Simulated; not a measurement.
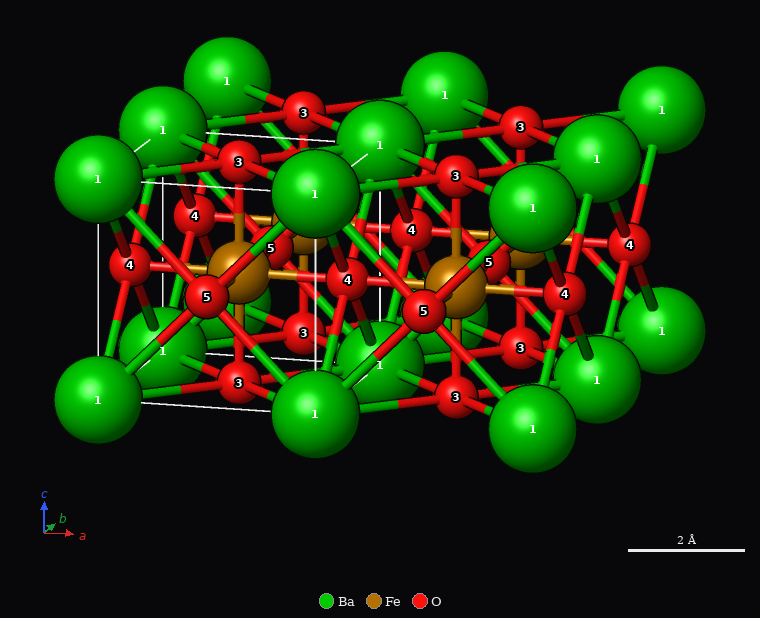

*The structure as given in the input (ball-and-stick view of the cell of the calculation, repeated 2 × 2 × 1, seen slightly off an axis; atoms are numbered from 1 in the order of the input).*

Single-point calculation of BaFeO₃

The run: single-point calculation of BaFeO₃ (Pm-3m, 5 atoms in the cell). Method and program: DFT PBE without spin polarisation, scalar-relativistic, plane waves, PAW, no spin polarisation.

The structure derives from an entry of the Crystallography Open Database. Figures and captions count atoms from 1; the log counts them from 0 in places.

What the program printed:
```
Engine: dft, x86_64-unknown-linux-gnu
Pseudopotentials: kind: paw
Pseudopotential: Ba, paw, valence charge 10, recommended cutoff 420 eV (normal), Ba.paw
Pseudopotential: Fe, paw, valence charge 16, recommended cutoff 420 eV (normal), Fe.paw
Pseudopotential: O, paw, valence charge 6, recommended cutoff 420 eV (normal), O.paw
Functional definition: PBE
  parameter kappa = 0.804
  parameter beta = 0.06672455060314922
  exchange = pbe_x(kappa = kappa, mu = beta*pi^2/3)
  correlation = pbe_c(beta = beta)
Crystal: 5 atoms, lattice volume = 60.301 Å³
Basis set: ecut = 420 eV, 1189 PW (Γ), exchange–correlation on 54×54×54 points (8 copies of the dense FFT grid, shifted against one another)
Bands: 27, of which v1, the nominal top of the filled ones, is band 22 counted from 1 (21 counted from 0)
Symmetry: 48 space group operations
Space group: Pm-3m (ITA 221), of the structure as read, at distance tolerance 3.9e-5 Å
k-points: 35 of 512
Non-local potential: Ba, projectors of the file, l = 0: 3, l = 1: 2, l = 2: 2, l = 3: 2
Non-local potential: Fe, projectors of the file, l = 0: 3, l = 1: 2, l = 2: 3, l = 3: 1
Non-local potential: O, projectors of the file, l = 0: 2, l = 1: 2, l = 2: 1
PAW form: soft (Blöchl's): semilocal exchange-correlation on the pseudo side does not see the compensation charge
PAW one-centre angular grid: Ba, 194 points (default); XC on 64 Gauss nodes
PAW one-centre angular grid: Fe, 590 points (default); XC on 64 Gauss nodes
PAW one-centre angular grid: O, 110 points (default); XC on 64 Gauss nodes
Initial density: superposition of atomic densities (neutral atoms: chi_scale 0, normalization atom), corrected by the library's trained network
Initial wavefunctions: pseudopotential atomic-orbital guess
Functional: x = pbe(κ = 0.804, μ = 0.2195149727645171), c = pbe(β = 0.06672455060314922)
SCF iter   1: F=—  HF=-12133.419155 eV  |F-HF|=—  |Δ(HF+E_count)|=         —  Δρ=8.88e-3  dr2=1.03e-2  ethr=1.77e-3  ⟨swp⟩=6.5  Hψ=4421  notcnv=0
preconditioner: auto → Kerker (q_TF=auto, 2.589 Å⁻¹)  [metal: Δε(μ)=0.013 eV  Ē_g=11.208 eV  σ=0.050 eV  W_gap=0.15  n_scr=18 (ndim 8)  ℏωp=28.7 eV  f_vac=0.000  D(μ)=13.21/eV (n_scr^D=250)]
SCF iter   2: F=—  HF=-12133.417229 eV  |F-HF|=—  |Δ(HF+E_count)|=   1.93e-3  Δρ=4.56e-3  dr2=2.90e-3  ethr=2.34e-5  ⟨swp⟩=2.1  Hψ=1522  notcnv=0
SCF iter   3: F=—  HF=-12133.416762 eV  |F-HF|=—  |Δ(HF+E_count)|=   4.67e-4  Δρ=3.79e-4  dr2=1.05e-4  ethr=6.60e-6  ⟨swp⟩=2.6  Hψ=1531  notcnv=0
SCF iter   4: F=—  HF=-12133.416755 eV  |F-HF|=—  |Δ(HF+E_count)|=   7.71e-6  Δρ=1.49e-4  dr2=1.83e-5  ethr=2.39e-7  ⟨swp⟩=1.8  Hψ=1123  notcnv=0
SCF iter   5: F=—  HF=-12133.416223 eV  |F-HF|=—  |Δ(HF+E_count)|=   5.32e-4  Δρ=5.52e-5  dr2=2.35e-6  ethr=4.17e-8  ⟨swp⟩=2.1  Hψ=1695  notcnv=0
SCF iter   6: F=—  HF=-12133.416223 eV  |F-HF|=—  |Δ(HF+E_count)|=   2.55e-7  Δρ=2.54e-5  dr2=2.18e-7  ethr=5.35e-9  ⟨swp⟩=2.0  Hψ=1512  notcnv=0
SCF iter   7: F=-12133.416223 eV  HF=-12133.416223 eV  |F-HF|=1.15e-8  |Δ(HF+E_count)|=   2.77e-8  Δρ=6.78e-6  dr2=2.04e-8  ethr=2.27e-10  ⟨swp⟩=7.7  Hψ=4750  notcnv=0
SCF 1 converged in 7 iterations: F = -12133.416223 eV  dr2 = 2.04e-8
  greatest PAW one-centre occupation: 1.000 electrons in one spin orbital (limit 2), on the Fe atom at site 1 (counted from 0), in its partial waves of l = 0
```

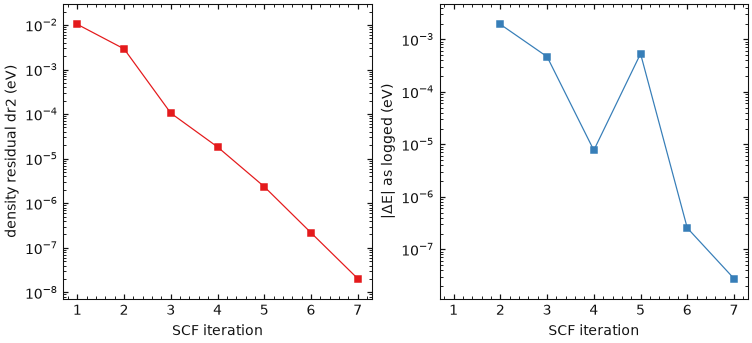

*Convergence of the self-consistent field: density residual dr2 and size of the energy change against the SCF iteration.*

The residual falls at every step.

```
SCF converged after 7 iterations
Free energy (F): -12133.416223 eV
Harris-Foulkes:  -12133.416223 eV  (|F-HF|=1.15e-8)
Internal energy: -12133.399719 eV  (E = F + TS)
E sigma→0 (E₀):  -12133.407971 eV
Entropy (-TS):   -0.016504 eV (-3.301 meV/atom)
Fermi energy:    11.410271 eV
--- Per-component energies (eV) ---
  E_band       = -272.832595
  E_kinetic    = 1039.760544
  E_local      = -4104.841854  (includes V_loc(G=0)·N_el)
  E_nonlocal   = 416.595587
  E_hartree    = 1688.738924
  E_xc         = -507.962196
  E_vxc        = -570.864081  (∫ρ·V_xc dr)
  E_paw        = -7059.891717  (= ΣΔE_a)
  E_vpaw       = -430.977676  (= ΣTr[D̂ρ^β])
  E_aug_tail   = 0.007833  (compensation charges beyond the density's cutoff)
  E_ewald      = -3605.806840
  E_smearing   = -0.016504  (= −TS)
  E_closure    = -0.000000  (closes the sum)
  Σ components = -12133.416223   (vs F -12133.416223, Δ=0.00e0)
--- Forces (eV/Å), atoms counted from 1 ---
  atom   1  Ba    -0.00000000    -0.00000000     0.00000000
  atom   2  Fe     0.00000000     0.00000000    -0.00000000
  atom   3  O      0.00000000    -0.00000000    -0.00000000
  atom   4  O      0.00000000     0.00000000     0.00000000
  atom   5  O      0.00000000    -0.00000000     0.00000000
  max |Σ_I F_I| component: 1.93e-28 eV/Å
--- Stress (GPa, compression-positive) ---
       -2.918301       0.000000       0.000000
        0.000000      -2.918301       0.000000
        0.000000       0.000000      -2.918301
  P = ⅓ Tr σ = -2.9183 GPa (-29.183 kbar)
--- Band table (eV; the first three rows and the last of 35) ---
  k-point 0: bands = ["-76.4293", "-42.4570", "-42.4570", "-42.4570", "-13.7012", "-6.6386", "-5.6009", "-5.6009", "1.0893", "1.0893", "1.0893", "7.5821", "7.5821", "7.5821", "9.4888", "9.4888", "9.4888", "9.8520", "9.8520", "9.8520", "10.5463", "10.5463", "10.5463", "11.0175", "11.0175", "16.1602", "16.1602"]
  k-point 1: bands = ["-76.4293", "-42.4572", "-42.4570", "-42.4570", "-13.6778", "-6.6522", "-5.6397", "-5.5955", "1.1255", "1.1255", "1.1742", "7.2682", "7.5407", "7.5407", "9.0922", "9.0922", "9.3582", "9.8572", "10.0068", "10.0512", "10.0512", "10.6831", "10.6831", "11.0184", "11.6264", "16.4464", "16.4725"]
  k-point 2: bands = ["-76.4293", "-42.4578", "-42.4569", "-42.4569", "-13.6202", "-6.7145", "-5.6962", "-5.5824", "1.2162", "1.2162", "1.3739", "6.6292", "7.4064", "7.4064", "8.6660", "8.6660", "9.0713", "9.3652", "9.8696", "9.9704", "9.9704", "11.0201", "11.0903", "11.0903", "12.3434", "17.1490", "17.2981"]
  k-point 34: bands = ["-76.4294", "-42.4584", "-42.4584", "-42.4584", "-13.3307", "-5.7959", "-5.7959", "-5.7959", "0.2819", "0.2819", "0.2819", "4.8202", "6.2298", "6.2298", "8.0307", "8.0307", "8.0307", "10.6225", "10.6225", "10.6225", "11.9505", "11.9505", "11.9505", "14.8576", "14.8576", "17.9347", "17.9347"]
```

This output came from the following input.

Input:
```yaml
crystal:
  lattice:
    - [3.9214079253, 0.0, 0.0]
    - [0.0, 3.9214079253, 0.0]
    - [0.0, 0.0, 3.9214079253]
  atoms:
    - { symbol: Ba, position: [0.0, 0.0, 0.0] }
    - { symbol: Fe, position: [0.5, 0.5, 0.5] }
    - { symbol: O, position: [0.5, 0.5, 0.0] }
    - { symbol: O, position: [0.0, 0.5, 0.5] }
    - { symbol: O, position: [0.5, 0.0, 0.5] }
basis:
  ecutwfc: 420
  ecutrho_ratio: 4
kpoints:
  mp_grid: { grid: [8, 8, 8] }
hamiltonian:
  xc: pbe
scf:
  occupations: { method: gaussian, width: 0.05 }
output:
  forces: true
  stress: true
  eigenvalues: true
```

Launch command:
```bash
dft run input.yaml --threads 1 --pin off --max-ram 2560MiB --backend cpu --events-out ev --progress --plain --runs-dir out
```

Results in brief:

| quantity | value |
| --- | --- |
| outcome | converged |
| space group (tolerance 0.01 Å) | Pm-3m (221) |
| electrons treated | 44 |
| free energy | −12133.4162 eV |
| Fermi energy | 11.410 eV |
| gap on the k-point mesh | none (metallic) |
| pressure | −2.92 GPa |
| largest force (length of the vector) | under 0.001 eV/Å |
| hardware | 1 thread of AMD EPYC (Zen 3), 189 GiB of memory available, shared host |
| wall time | 7.6 s |
| peak memory | 0.39 GiB |

The run has no spin polarisation, so a magnetic state may lie lower.
